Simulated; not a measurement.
# C₃H₁₁BO: one molecule under many settings

Aim: run C₃H₁₁BO under a spread of inputs, and see what each costs and gives.

Program: an electronic-structure code, Gaussian basis. Level of theory: the settings change from run to run. These are calculated values, not measurements.

## (1) The relaxed structure

The geometry comes from an earlier relaxation with PBE0-D4 in a triple-zeta def2 set; it is a stationary point, not always the lowest conformer.

16 atoms, charge 0, spin multiplicity 1.

Atoms are counted from 1 here; the program's logs count them from 0.

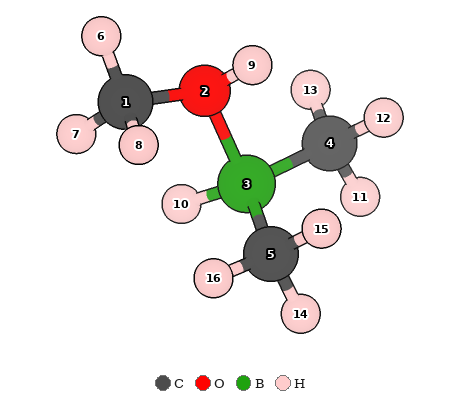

The structure; carbon dark grey, oxygen red, boron green, hydrogen pink; atoms are numbered from 1 in the order of the file.

## (2) revPBE0/aug-cc-pVTZ

Options: the search for lower states set to full.

Input file in.yaml:

```yaml
crystal:
  periodic: [false, false, false]
  atoms:
    - {symbol: C, position_ang: [-0.157649, 1.923872, 0.897934]}
    - {symbol: O, position_ang: [0.543059, 0.682557, 0.791852]}
    - {symbol: B, position_ang: [0.259104, -0.261230, -0.600752]}
    - {symbol: C, position_ang: [1.250713, -1.493079, -0.378461]}
    - {symbol: C, position_ang: [-1.304468, -0.606883, -0.597894]}
    - {symbol: H, position_ang: [0.223084, 2.478247, 1.756374]}
    - {symbol: H, position_ang: [0.053444, 2.465320, -0.021112]}
    - {symbol: H, position_ang: [-1.232481, 1.760988, 0.987560]}
    - {symbol: H, position_ang: [0.364580, 0.129467, 1.561363]}
    - {symbol: H, position_ang: [0.603380, 0.535856, -1.450797]}
    - {symbol: H, position_ang: [1.205738, -2.152736, -1.251585]}
    - {symbol: H, position_ang: [0.982561, -2.120563, 0.483453]}
    - {symbol: H, position_ang: [2.297477, -1.195216, -0.263631]}
    - {symbol: H, position_ang: [-1.517620, -1.249642, -1.459207]}
    - {symbol: H, position_ang: [-1.623329, -1.176401, 0.286448]}
    - {symbol: H, position_ang: [-1.970595, 0.256844, -0.697144]}
basis:
  gaussian: {orbitals: aug-cc-pVTZ}
hamiltonian: {xc: {name: revPBE0}}
scf: {lower_state_search: full}
```

Command:

```
> dft run in.yaml --threads 4 --pin off --events-out ev --progress --plain --max-ram 10444MiB
```

The log of the run:

```text
Functional definition: revPBE0
  name "revPBE0"
  cite "Zhang & Yang, Phys. Rev. Lett. 80, 890 (1998) doi:10.1103/PhysRevLett.80.890"
  cite "Adamo & Barone, J. Chem. Phys. 110, 6158 (1999) doi:10.1063/1.478522"
  cite "Perdew, Burke & Ernzerhof, Phys. Rev. Lett. 77, 3865 (1996) doi:10.1103/PhysRevLett.77.3865"
  parameter a = 0.25
  parameter kappa = 1.245
  parameter beta = 0.06672455060314922
  exchange = (1 - a)*pbe_x(kappa = kappa, mu = beta*pi^2/3) + a*exact_x
  correlation = pbe_c(beta = beta)
1749 factors; their error is unknown
mean field evaluation 1: about -5999.0816 eV, gradient 8.0e1 eV
mean field evaluation 2: about -5990.3937 eV, gradient 9.5e1 eV
mean field evaluation 4: about -6013.4522 eV, gradient 6.2e0 eV
mean field evaluation 8: about -6013.5190 eV, gradient 4.2e-1 eV
mean field evaluation 16: about -6013.4840 eV, gradient 4.1e-4 eV
mean field -6013.48404594 eV, -220.9914626025 hartree, gradient 5.9e-5 eV, S^2 0.000000; 0 other end points of the search recorded, 0 dependent functions left out
reference -6013.48411523 eV, -220.9914651489 hartree; 21, 21 occupied and 462, 462 virtual orbitals, 1749 factors
Total energy: -6013.48411523 eV, -220.9914651489 hartree
```

Run time: 7 s. Hardware: 4 threads of AMD EPYC 7B13, shared host; peak memory 1.5 GiB.

## (3) wB97X-V/cc-pVDZ

This run has charge -1, multiplicity 2, density fitting with cc-pVTZ-jkfit, a point charge of 1.00 e beside it.

Edit in.yaml of step 2 so:

```diff
@@ -20,4 +20,6 @@
 basis:
-  gaussian: {orbitals: aug-cc-pVTZ}
-hamiltonian: {xc: {name: revPBE0}}
-scf: {lower_state_search: full}
+  gaussian: {orbitals: cc-pVDZ, fitting: {mean_field: cc-pVTZ-jkfit}, point_charges: [{charge: 1.00, position_ang: [5.526, 0.830, -0.450]}]}
+total_charge: -1
+magnetization: {spin_polarized: true, initial_magnetization: 1}
+hamiltonian: {xc: {name: wB97X-V}}
+output: {forces: true}
```

Same command.

The log of the run:

```text
Functional definition: wB97X-V
  name "wB97X-V"
  cite "Mardirossian & Head-Gordon, Phys. Chem. Chem. Phys. 16, 9904 (2014) doi:10.1039/C3CP54374A"
  cite "Becke, J. Chem. Phys. 107, 8554 (1997) doi:10.1063/1.475007"
  cite "Vydrov & Van Voorhis, J. Chem. Phys. 133, 244103 (2010) doi:10.1063/1.3521275"
  parameter omega = 0.3/bohr
  parameter cx = 0.167
  parameter cx1 = 0.603
  parameter cx2 = 1.194
  parameter css0 = 0.556
  parameter css1 = -0.257
  parameter cos0 = 1.219
  parameter cos1 = -1.850
  parameter b = 6.0
  parameter c = 0.01
  exchange = spin_sum(e_x_unif_sr(omega)*poly(b97_u_x, 1 - cx, cx1, cx2)) + cx*exact_x_sr(omega) + exact_x_lr(omega)
  correlation = spin_sum(e_c_pw_same_spin*poly(b97_u_same, css0, css1))
      + integral(e_c_pw_opposite_spin*poly(b97_u_opposite, cos0, cos1)) + vv10(b, c)
725 factors; integrals over basis functions are off by at most 8.8e-2 eV
725 factors; integrals over basis functions are off by at most 3.2e-7 eV
mean field evaluation 1: about -6008.0226 eV, gradient 2.5e1 eV
mean field evaluation 2: about -6010.2224 eV, gradient 1.8e1 eV
mean field evaluation 4: about -6011.9566 eV, gradient 2.1e0 eV
mean field evaluation 8: about -6012.1191 eV, gradient 2.3e-1 eV
mean field evaluation 16: about -6012.1240 eV, gradient 2.4e-3 eV
mean field -6012.12400065 eV, -220.9414818597 hartree, gradient 7.3e-5 eV, S^2 0.751003; 0 other end points of the search recorded, 0 dependent functions left out
the calculation of the forces begins
reference -6012.12399983 eV, -220.9414818296 hartree; 22, 21 occupied and 103, 104 virtual orbitals, 725 factors
Total energy: -6012.12399983 eV, -220.9414818296 hartree
Atom 0 at    -0.157649     1.923872     0.897934 Å, force    -0.006120     0.147830    -0.415598 eV/Å
Atom 1 at     0.543059     0.682557     0.791852 Å, force     1.230528     2.100448    -4.192619 eV/Å
Atom 2 at     0.259104    -0.261230    -0.600752 Å, force    -0.083819     0.881037     1.409037 eV/Å
Atom 3 at     1.250713    -1.493079    -0.378461 Å, force    -0.239295    -0.367062    -0.176658 eV/Å
Atom 4 at    -1.304468    -0.606883    -0.597894 Å, force     0.042993    -0.363105    -0.166673 eV/Å
Atom 5 at     0.223084     2.478247     1.756374 Å, force     0.174748     0.040088     0.571385 eV/Å
Atom 6 at     0.053444     2.465320    -0.021112 Å, force     0.069696     0.283043    -0.412594 eV/Å
Atom 7 at    -1.232481     1.760988     0.987560 Å, force    -0.448756    -0.105409     0.221787 eV/Å
Atom 8 at     0.364580     0.129467     1.561363 Å, force    -0.779209    -2.507298     4.188347 eV/Å
Atom 9 at     0.603380     0.535856    -1.450797 Å, force     0.183664     0.170824    -0.638468 eV/Å
Atom 10 at     1.205738    -2.152736    -1.251585 Å, force     0.039258    -0.420045    -0.634623 eV/Å
Atom 11 at     0.982561    -2.120563     0.483453 Å, force     0.014917     0.115603     0.282029 eV/Å
Atom 12 at     2.297477    -1.195216    -0.263631 Å, force     0.612988     0.163591     0.201436 eV/Å
Atom 13 at    -1.517620    -1.249642    -1.459207 Å, force    -0.181941    -0.354402    -0.559472 eV/Å
Atom 14 at    -1.623329    -1.176401     0.286448 Å, force     0.063807     0.031662     0.242909 eV/Å
Atom 15 at    -1.970595     0.256844    -0.697144 Å, force    -0.185873     0.314415     0.012378 eV/Å
Dipole moment:    -0.542694     0.339548    -0.259265 e Å
```

Run time: 6.5 s. Hardware: 4 threads of AMD EPYC 7B13, shared host.

Largest force 4.943 eV/Å, ⟨S²⟩ 0.751.

## (4) SPW92/6-31G

This run has charge +1, multiplicity 2.

Edit in.yaml of step 3 so:

```diff
@@ -20,6 +20,5 @@
 basis:
-  gaussian: {orbitals: cc-pVDZ, fitting: {mean_field: cc-pVTZ-jkfit}, point_charges: [{charge: 1.00, position_ang: [5.526, 0.830, -0.450]}]}
-total_charge: -1
+  gaussian: {orbitals: 6-31G}
+total_charge: 1
 magnetization: {spin_polarized: true, initial_magnetization: 1}
-hamiltonian: {xc: {name: wB97X-V}}
-output: {forces: true}
+hamiltonian: {xc: {name: SPW92}}
```

Same command.

The log of the run:

```text
Functional definition: SPW92
  name "SPW92"
  cite "Dirac, Proc. Camb. Phil. Soc. 26, 376 (1930) doi:10.1017/S0305004100016108"
  cite "Slater, Phys. Rev. 81, 385 (1951) doi:10.1103/PhysRev.81.385"
  cite "Perdew & Wang, Phys. Rev. B 45, 13244 (1992) doi:10.1103/PhysRevB.45.13244"
  exchange = slater_x
  correlation = pw_c
934 factors; integrals over basis functions are off by at most 1.9e-4 eV
mean field evaluation 1: about -5926.4086 eV, gradient 6.9e1 eV
mean field evaluation 2: about -5891.3798 eV, gradient 1.1e2 eV
mean field evaluation 4: about -5947.4675 eV, gradient 1.0e1 eV
mean field evaluation 8: about -5948.1850 eV, gradient 3.1e0 eV
mean field evaluation 16: about -5948.2332 eV, gradient 2.0e-2 eV
mean field evaluation 32: about -5945.4924 eV, gradient 1.4e1 eV
mean field -5948.23333078 eV, -218.5935430486 hartree, gradient 4.2e-6 eV, S^2 0.750886; 5 other end points of the search recorded, 0 dependent functions left out
reference -5948.23335403 eV, -218.5935439032 hartree; 21, 20 occupied and 46, 47 virtual orbitals, 934 factors
Total energy: -5948.23335403 eV, -218.5935439032 hartree
```

Wall time 1.5 s (4 threads of AMD EPYC 7B13, shared host).

⟨S²⟩ 0.751.

## (5) B3LYP/x2c-TZVPPall

Options: unrestricted orbitals, atoms shaken by 0.15 Å, the search for lower states set to off.

Input file in.yaml:

```yaml
crystal:
  periodic: [false, false, false]
  atoms:
    - {symbol: C, position_ang: [0.031192, 2.016527, 0.882703]}
    - {symbol: O, position_ang: [0.735342, 0.602769, 0.979408]}
    - {symbol: B, position_ang: [0.471038, -0.268932, -0.446313]}
    - {symbol: C, position_ang: [1.171560, -1.571687, -0.287494]}
    - {symbol: C, position_ang: [-1.269936, -0.569827, -0.729102]}
    - {symbol: H, position_ang: [0.082080, 2.330773, 1.696283]}
    - {symbol: H, position_ang: [0.179914, 2.364457, 0.043070]}
    - {symbol: H, position_ang: [-1.257378, 2.094906, 0.955481]}
    - {symbol: H, position_ang: [0.239505, -0.104377, 1.556927]}
    - {symbol: H, position_ang: [0.822595, 0.391621, -1.304302]}
    - {symbol: H, position_ang: [1.150739, -1.983530, -1.255847]}
    - {symbol: H, position_ang: [0.991680, -2.041435, 0.360447]}
    - {symbol: H, position_ang: [2.330084, -1.354649, -0.333612]}
    - {symbol: H, position_ang: [-1.370363, -1.231659, -1.369166]}
    - {symbol: H, position_ang: [-1.778858, -1.163742, 0.067376]}
    - {symbol: H, position_ang: [-2.201128, 0.268544, -0.908011]}
basis:
  gaussian: {orbitals: x2c-TZVPPall}
magnetization: {spin_polarized: true, initial_magnetization: 0}
hamiltonian: {xc: {name: B3LYP}}
scf: {lower_state_search: off}
output: {forces: true}
```

Same command.

The log of the run:

```text
Functional definition: B3LYP
  name "B3LYP"
  cite "Stephens, Devlin, Chabalowski & Frisch, J. Phys. Chem. 98, 11623 (1994) doi:10.1021/j100096a001"
  cite "Becke, Phys. Rev. A 38, 3098 (1988) doi:10.1103/PhysRevA.38.3098"
  cite "Lee, Yang & Parr, Phys. Rev. B 37, 785 (1988) doi:10.1103/PhysRevB.37.785"
  cite "Vosko, Wilk & Nusair, Can. J. Phys. 58, 1200 (1980) doi:10.1139/p80-159"
  parameter a0 = 0.2
  parameter ax = 0.72
  parameter ac = 0.81
  exchange = (1 - a0 - ax)*slater_x + ax*b88_x + a0*exact_x
  correlation = (1 - ac)*vwn_rpa_c + ac*lyp_c
these checks for a lower state are left out or cut short: stability, starts, cluster_reference, orbital_swaps, neighbouring_geometries, increment
1510 factors; their error is unknown
mean field evaluation 1: about -5993.1294 eV, gradient 6.5e1 eV
mean field evaluation 2: about -5980.1482 eV, gradient 7.7e1 eV
mean field evaluation 4: about -6012.0107 eV, gradient 5.3e0 eV
mean field evaluation 8: about -6012.1285 eV, gradient 1.4e-1 eV
mean field evaluation 16: about -6012.1165 eV, gradient 1.1e-4 eV
mean field -6012.11645653 eV, -220.9412046187 hartree, gradient 5.4e-6 eV, S^2 0.000000; 0 other end points of the search recorded, 0 dependent functions left out
the calculation of the forces begins
reference -6012.11675921 eV, -220.9412157420 hartree; 21, 21 occupied and 288, 288 virtual orbitals, 1510 factors
Total energy: -6012.11675921 eV, -220.9412157420 hartree
Relativity: scalar
Atom 0 at     0.031192     2.016527     0.882703 Å, force    -6.917043   -10.396365    -2.625893 eV/Å
Atom 1 at     0.735342     0.602769     0.979408 Å, force    -3.064457    -0.216134     0.162867 eV/Å
Atom 2 at     0.471038    -0.268932    -0.446313 Å, force    -3.927230     1.083750    -0.532789 eV/Å
Atom 3 at     1.171560    -1.571687    -0.287494 Å, force     8.757293    11.447218   -15.212884 eV/Å
Atom 4 at    -1.269936    -0.569827    -0.729102 Å, force    -0.959756     7.316131     7.313879 eV/Å
Atom 5 at     0.082080     2.330773     1.696283 Å, force     2.813010     6.010540    12.140198 eV/Å
Atom 6 at     0.179914     2.364457     0.043070 Å, force     2.620729     3.673731    -7.750400 eV/Å
Atom 7 at    -1.257378     2.094906     0.955481 Å, force     2.969119    -1.501313    -0.802617 eV/Å
Atom 8 at     0.239505    -0.104377     1.556927 Å, force     0.994365     2.488749    -1.024560 eV/Å
Atom 9 at     0.822595     0.391621    -1.304302 Å, force     0.786206     1.294802    -0.941489 eV/Å
Atom 10 at     1.150739    -1.983530    -1.255847 Å, force    -0.756845    -1.347863    -1.012729 eV/Å
Atom 11 at     0.991680    -2.041435     0.360447 Å, force    -4.544876   -12.472468    15.853348 eV/Å
Atom 12 at     2.330084    -1.354649    -0.333612 Å, force    -1.683031    -0.336037     0.787066 eV/Å
Atom 13 at    -1.370363    -1.231659    -1.369166 Å, force    -0.486774    -5.722589    -7.076649 eV/Å
Atom 14 at    -1.778858    -1.163742     0.067376 Å, force     0.490937     0.448452     0.568945 eV/Å
Atom 15 at    -2.201128     0.268544    -0.908011 Å, force     2.908352    -1.770604     0.153706 eV/Å
Dipole moment:    -0.096169     0.481194     0.679763 e Å
Checks for a lower state left out: stability, starts, cluster_reference, orbital_swaps, neighbouring_geometries, increment
```

It took 6 s on 4 threads of AMD EPYC 7B13, shared host; peak memory 1.1 GiB.

Largest force 20.956 eV/Å, dipole 4.03 D, ⟨S²⟩ 0.000.

## (6) RPBE/def2-SVP

Options: D3(BJ) with three-body dispersion, high accuracy.

Input file in.yaml:

```yaml
crystal:
  periodic: [false, false, false]
  atoms:
    - {symbol: C, position_ang: [-0.157649, 1.923872, 0.897934]}
    - {symbol: O, position_ang: [0.543059, 0.682557, 0.791852]}
    - {symbol: B, position_ang: [0.259104, -0.261230, -0.600752]}
    - {symbol: C, position_ang: [1.250713, -1.493079, -0.378461]}
    - {symbol: C, position_ang: [-1.304468, -0.606883, -0.597894]}
    - {symbol: H, position_ang: [0.223084, 2.478247, 1.756374]}
    - {symbol: H, position_ang: [0.053444, 2.465320, -0.021112]}
    - {symbol: H, position_ang: [-1.232481, 1.760988, 0.987560]}
    - {symbol: H, position_ang: [0.364580, 0.129467, 1.561363]}
    - {symbol: H, position_ang: [0.603380, 0.535856, -1.450797]}
    - {symbol: H, position_ang: [1.205738, -2.152736, -1.251585]}
    - {symbol: H, position_ang: [0.982561, -2.120563, 0.483453]}
    - {symbol: H, position_ang: [2.297477, -1.195216, -0.263631]}
    - {symbol: H, position_ang: [-1.517620, -1.249642, -1.459207]}
    - {symbol: H, position_ang: [-1.623329, -1.176401, 0.286448]}
    - {symbol: H, position_ang: [-1.970595, 0.256844, -0.697144]}
basis:
  gaussian: {orbitals: def2-SVP}
hamiltonian: {xc: {name: RPBE}, dispersion: d3bjatm}
accuracy: high
output: {forces: true}
```

Same command.

The log of the run:

```text
Functional definition: RPBE
  name "RPBE"
  cite "Hammer, Hansen & Nørskov, Phys. Rev. B 59, 7413 (1999) doi:10.1103/PhysRevB.59.7413"
  cite "Perdew, Burke & Ernzerhof, Phys. Rev. Lett. 77, 3865 (1996) doi:10.1103/PhysRevLett.77.3865"
  parameter kappa = 0.804
  parameter beta = 0.06672455060314922
  exchange = rpbe_x(kappa = kappa, mu = beta*pi^2/3)
  correlation = pbe_c(beta = beta)
3187 factors; integrals over basis functions are off by at most 8.7e-9 eV
mean field evaluation 1: about -5994.5271 eV, gradient 7.6e1 eV
mean field evaluation 2: about -5976.0614 eV, gradient 1.1e2 eV
mean field evaluation 4: about -6009.2668 eV, gradient 7.9e0 eV
mean field evaluation 8: about -6009.3786 eV, gradient 5.2e-1 eV
mean field evaluation 16: about -6009.3792 eV, gradient 5.3e-5 eV
mean field -6009.37918741 eV, -220.8406118338 hartree, gradient 4.5e-8 eV, S^2 0.000000; 0 other end points of the search recorded, 0 dependent functions left out
the calculation of the forces begins
reference -6009.37919144 eV, -220.8406119819 hartree; 21, 21 occupied and 104, 104 virtual orbitals, 3187 factors
Total energy: -6010.70007766 eV, -220.8891536553 hartree
Atom 0 at    -0.157649     1.923872     0.897934 Å, force     0.021960    -0.142306     0.070659 eV/Å
Atom 1 at     0.543059     0.682557     0.791852 Å, force     0.481231     0.157659    -0.296489 eV/Å
Atom 2 at     0.259104    -0.261230    -0.600752 Å, force    -0.093229    -0.189091     0.003892 eV/Å
Atom 3 at     1.250713    -1.493079    -0.378461 Å, force    -0.135542     0.190595     0.018688 eV/Å
Atom 4 at    -1.304468    -0.606883    -0.597894 Å, force     0.234872     0.083489     0.066505 eV/Å
Atom 5 at     0.223084     2.478247     1.756374 Å, force     0.190300     0.331284     0.463726 eV/Å
Atom 6 at     0.053444     2.465320    -0.021112 Å, force     0.089755     0.293027    -0.480482 eV/Å
Atom 7 at    -1.232481     1.760988     0.987560 Å, force    -0.582071    -0.035779     0.029263 eV/Å
Atom 8 at     0.364580     0.129467     1.561363 Å, force    -0.146044    -0.391284     0.479261 eV/Å
Atom 9 at     0.603380     0.535856    -1.450797 Å, force     0.141306     0.301770    -0.336548 eV/Å
Atom 10 at     1.205738    -2.152736    -1.251585 Å, force    -0.040055    -0.310394    -0.430691 eV/Å
Atom 11 at     0.982561    -2.120563     0.483453 Å, force    -0.139245    -0.286746     0.407785 eV/Å
Atom 12 at     2.297477    -1.195216    -0.263631 Å, force     0.516421     0.152719     0.056409 eV/Å
Atom 13 at    -1.517620    -1.249642    -1.459207 Å, force    -0.085957    -0.312510    -0.419247 eV/Å
Atom 14 at    -1.623329    -1.176401     0.286448 Å, force    -0.135127    -0.264481     0.418376 eV/Å
Atom 15 at    -1.970595     0.256844    -0.697144 Å, force    -0.318576     0.422050    -0.051106 eV/Å
Dipole moment:    -0.142777     0.470128     0.721089 e Å
```

Run time: 4.3 s. Hardware: 4 threads of AMD EPYC 7B13, shared host.

Largest force 0.636 eV/Å, dipole 4.19 D.

## (7) RPA/def2-mTZVP

This run has multiplicity 3, atoms shaken by 0.08 Å, finite nuclei.

Input file in.yaml:

```yaml
crystal:
  periodic: [false, false, false]
  atoms:
    - {symbol: C, position_ang: [-0.096999, 1.852342, 1.005173]}
    - {symbol: O, position_ang: [0.490950, 0.610754, 0.895561]}
    - {symbol: B, position_ang: [0.221967, -0.241677, -0.591937]}
    - {symbol: C, position_ang: [1.171914, -1.552305, -0.295719]}
    - {symbol: C, position_ang: [-1.437173, -0.678788, -0.613349]}
    - {symbol: H, position_ang: [0.203627, 2.491076, 1.875606]}
    - {symbol: H, position_ang: [0.058137, 2.521476, 0.109218]}
    - {symbol: H, position_ang: [-1.062387, 1.752667, 1.026779]}
    - {symbol: H, position_ang: [0.302414, 0.139317, 1.644443]}
    - {symbol: H, position_ang: [0.611120, 0.555392, -1.404483]}
    - {symbol: H, position_ang: [1.228835, -2.184237, -1.311811]}
    - {symbol: H, position_ang: [0.989124, -2.163676, 0.442926]}
    - {symbol: H, position_ang: [2.181093, -1.291465, -0.250573]}
    - {symbol: H, position_ang: [-1.465594, -1.211847, -1.343705]}
    - {symbol: H, position_ang: [-1.647894, -1.110575, 0.376058]}
    - {symbol: H, position_ang: [-1.913386, 0.247724, -0.697919]}
basis:
  gaussian: {orbitals: def2-mTZVP, nuclear_model: gaussian}
magnetization: {spin_polarized: true, initial_magnetization: 2}
hamiltonian: {xc: {name: HF}}
correlation: {method: rpa}
```

Launched as before.

The log of the run:

```text
Functional definition: HF
  name "HF"
  cite "Fock, Z. Phys. 61, 126 (1930) doi:10.1007/BF01340294"
  parent pbe
  exchange = exact_x
  correlation = 0
1312 factors; integrals over basis functions are off by at most 1.1e-3 eV
mean field evaluation 1: about -5960.4211 eV, gradient 2.9e1 eV
mean field evaluation 2: about -5960.6018 eV, gradient 2.9e1 eV
mean field evaluation 4: about -5966.0743 eV, gradient 4.6e0 eV
mean field evaluation 8: about -5966.6200 eV, gradient 6.9e-1 eV
mean field evaluation 16: about -5966.6686 eV, gradient 9.9e-6 eV
mean field evaluation 32: about -5965.8181 eV, gradient 1.9e0 eV
mean field evaluation 64: about -5960.4229 eV, gradient 2.9e1 eV
mean field -5966.66864182 eV, -219.2710282337 hartree, gradient 2.5e-6 eV, S^2 2.011028; 6 other end points of the search recorded, 0 dependent functions left out
5 core orbitals not correlated: weight in the atoms' cores, before any rotation towards them, 1.000 or more for the frozen orbitals, at most 0.000 for the correlated occupied ones
reference -5966.66864182 eV, -219.2710282337 hartree; 17, 15 occupied and 111, 113 virtual orbitals, 1312 factors
Total energy: -5989.10856024 eV, -220.0956800252 hartree
```

It took 4.3 s on 4 threads of AMD EPYC 7B13, shared host.

⟨S²⟩ 2.011.

(Continued in part 2 of 2.)
